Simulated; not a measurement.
# Atoms in AlFe

AlFe, cubic, space group Pm3̄m (No. 221), a = 2.875 Å. The picture shows the structure after relaxing cell and atoms with PBE.

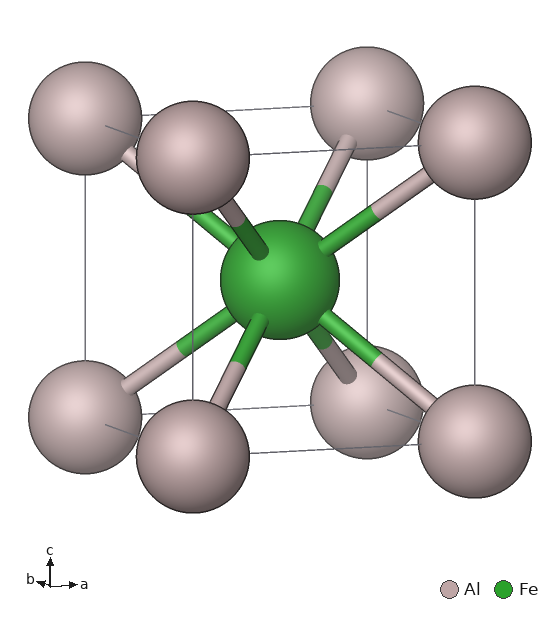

The frame is the conventional cell.

Around each Al lie eight Fe, at the corners of a regular cube, 2.49 Å away. Each Fe has eight Al neighbours, 2.49 Å away, at the corners of a regular cube.

The conventional cell holds 1 formula unit in 23.8 Å³, which makes a density of 5.79 g/cm³.

The run (cell relaxation, PBE, spin-polarised, AlFe, 2 atoms, k-mesh 12×12×12, cutoff 420 eV) took 6.5 s on 4 threads of Arm Neoverse V2, shared host.
